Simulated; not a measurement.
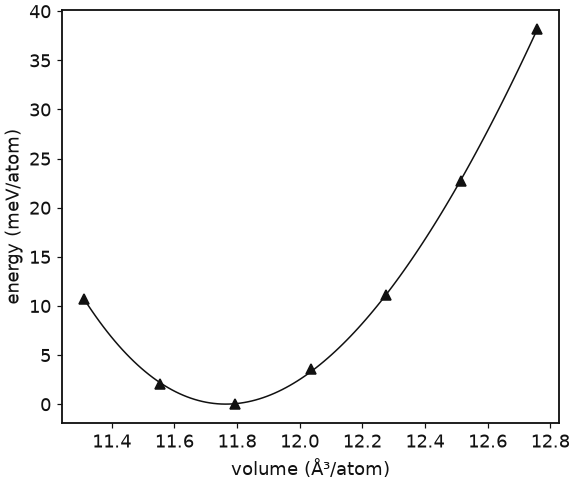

Plotted: energy against volume.

Method: all-electron LAPW DFT, collinear spins; energies at scaled volumes of the given cell, shape and fractions fixed, counted from the fit's minimum, third-order Birch-Murnaghan fit. Level: PBEsol, collinear spin.

> For which of these solids was it computed?
A. YbB₆, Pm-3m (No. 221)
B. Co₂Pd, P-3m1 (No. 164)
C. Cr₃As, Fm-3m (No. 225)

C, Cr₃As: energy from 0.00 meV/atom to 38.16 meV/atom, V0 11.76 Å³/atom, B0 178 GPa. The others give: Co₂Pd, energy from 0.44 meV/atom to 94.30 meV/atom, V0 12.02 Å³/atom, B0 220 GPa; YbB₆, energy from 0.01 meV/atom to 28.46 meV/atom, V0 9.98 Å³/atom, B0 160 GPa.

For Co₂Pd, limits of the calculation: shape and atomic fractions are frozen while scaling, which makes layered, chain and framework solids too stiff.

For Cr₃As, limits of the calculation: the program warns: seeded moment not kept.

For YbB₆, limits of the calculation: the program warns: seeded moment not kept.

Run times: 3 timed runs behind this (PBEsol equation of state; inputs of 3 to 7 atoms) needed 3.1 to 6.3 min of wall time each, on 4 threads of various Arm Neoverse and Intel Xeon processors. The hosts were shared with other jobs. The program was a development build.
